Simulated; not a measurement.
Here is a crystal structure:

```
Sr Ti O
1.0
     3.94714    0.00000    0.00000
     0.00000    3.94714    0.00000
     0.00000    0.00000    3.94714
Sr Ti O
1 1 3
Direct
  0.00000 0.00000 0.00000
  0.50000 0.50000 0.50000
  0.50000 0.00000 0.50000
  0.50000 0.50000 0.00000
  0.00000 0.50000 0.50000
```

**What crystal do these data define?**

Composition: SrTiO₃. Space group: Pm-3m (No. 221). Lattice: primitive cubic. Type of structure: cubic perovskite. With Z = 1, the cell contains 1 Sr, 1 Ti, 3 O. The polyhedra are TiO6 octahedra; they share corners. Sr bonds to twelve O in a cuboctahedral arrangement at 2.79 Å. Ti bonds to six O in an octahedral arrangement at 1.97 Å. O bonds to four Sr and two Ti in a distorted octahedral arrangement (2.79 Å to Sr, 1.97 Å to Ti). The bonds build a three-dimensional framework.

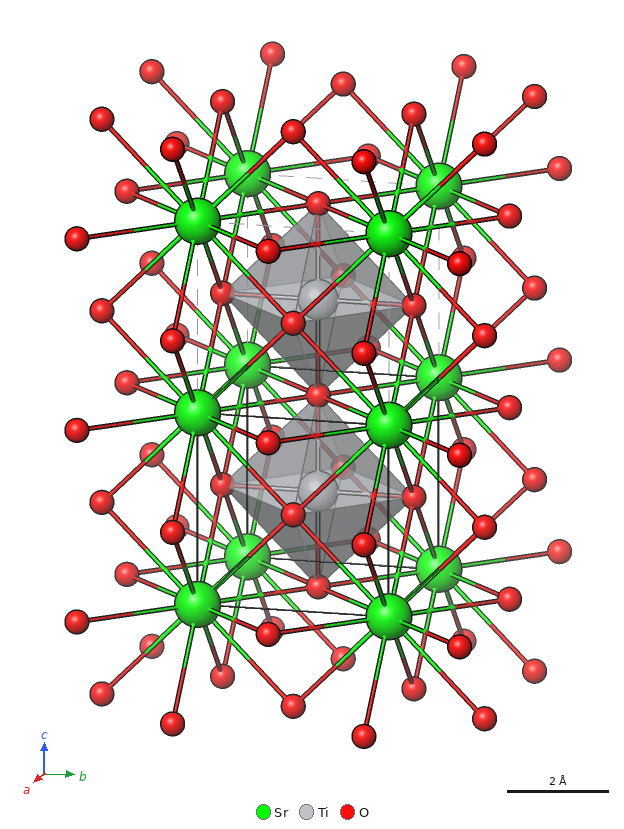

An orthographic polyhedral view of the structure, slightly off an axis. Shown are 1×1×2 repeats of the conventional unit cell, one of them outlined in solid lines. Some neighbours outside the box are added. Colours: strontium green, titanium light grey, oxygen red.

The model was built from a structure listed in the Materials Project. Earlier steps of the study may have refined or changed the cell and positions. An electronic-structure calculation with the program was run on it.

Timing: the PBE+U single point behind this (20 atoms in its input) needed 1.4 s of wall time on 8 threads of Arm Neoverse V1, with a peak memory of 0.62 GiB. Command: `dft run input.yaml --threads 8 --pin off --max-ram 14336MiB --backend cpu --events-out ev --progress --plain --runs-dir out`. The host was shared with other jobs. The program was a development build.
